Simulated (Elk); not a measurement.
# RbBr: which peaks come from the k-mesh?

RbBr in the cubic space group Fm3̄m; a = 6.854 Å. Two runs with PBEsol in Elk differ in the mesh of k-points alone. The plot shows ε₂, with Lorentzian lines of 0.20 eV full width.

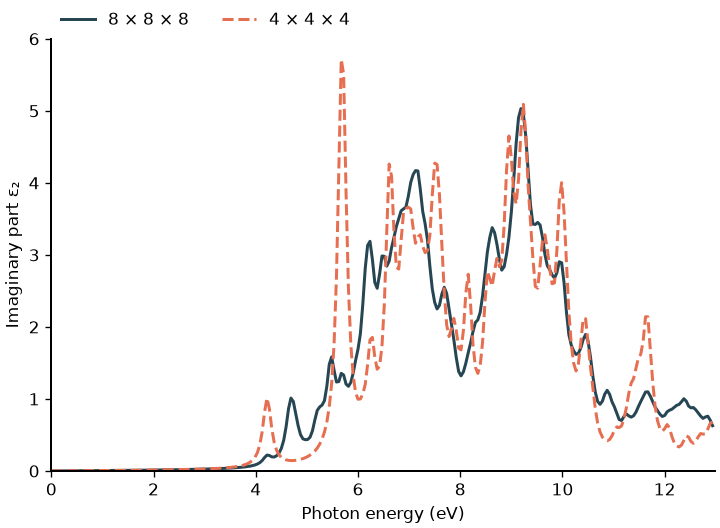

The two curves differ by up to 76 % of the tallest peak. The coarse mesh has peaks at 4.2, 5.7, 7.5 and 8.2 eV where the fine one gives less than two thirds of the height. With few points each transition shows as a line of its own, so such peaks belong largely to the sampling, not to the crystal. The finer curve still shows ripples too, so it isn't settled either. The dielectric constant ε∞ is less sensitive: 2.83 on the coarse mesh and 2.82 on the fine one.

Unless a measurement is named, the values are calculated.

Wall times in the study that this comes from, which may hold more runs than are used here (Elk, PBEsol, LAPW, RbBr, 2 atoms), all on 4 threads of Arm Neoverse N1, shared host:

| run | k-mesh | wall time |
| --- | --- | --- |
| SCF | 8×8×8 | 15 s |
| independent-particle spectrum | 8×8×8 | 1.2 s |
| SCF | 4×4×4 | 5.9 s |
| independent-particle spectrum | 4×4×4 | 0.44 s |

Each time is that of one step. Some steps read the files of earlier runs, which need not all be listed here.
